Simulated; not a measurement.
# Li₂O: density of states, PBE and PBEsol

Li₂O (space group Fm3̄m, No. 225), with a = 4.610 Å. The same cell was run with PBE and PBEsol. Each set counts from its own valence-band top. Curves are smoothed (Gaussian, σ = 0.1 eV).

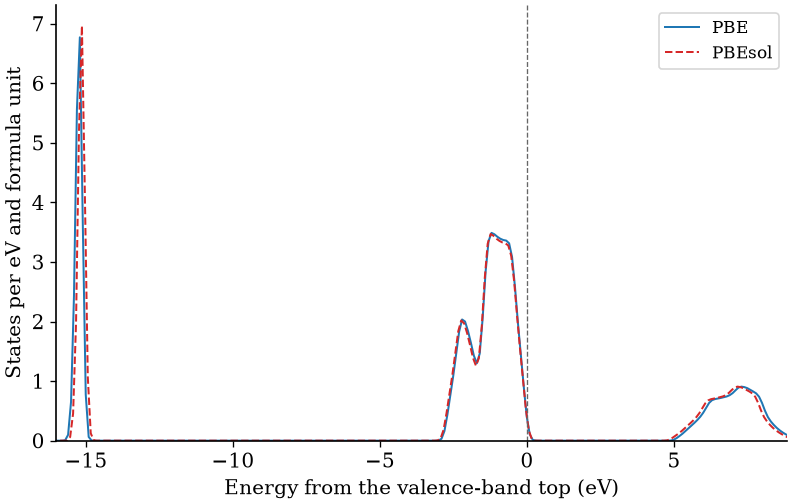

Means are taken over the group of filled bands that holds most of a shell.

| level | gap (eV) | mean energy of filled O 2s (eV) | mean energy of filled O 2p (eV) |
| --- | --- | --- | --- |
| PBE | 5.00 | −15.24 | −1.18 |
| PBEsol | 4.84 | −15.15 | −1.20 |

The gap is 0.16 eV wider with PBE. Counted from the valence-band top, the filled O 2s states lie at −15.15 eV on average with PBEsol and at −15.24 eV with PBE.

Unless a measurement is named, the values are calculated.

Wall times of the underlying runs (SCF, bands and DOS, Li2O, 3 atoms, k-mesh 10×10×10, cutoff 420 eV, dense mesh 18×18×18), all on 4 threads of Arm Neoverse N1, shared host:

| level | wall time |
| --- | --- |
| PBE | 2.2 s |
| PBEsol | 2.2 s |
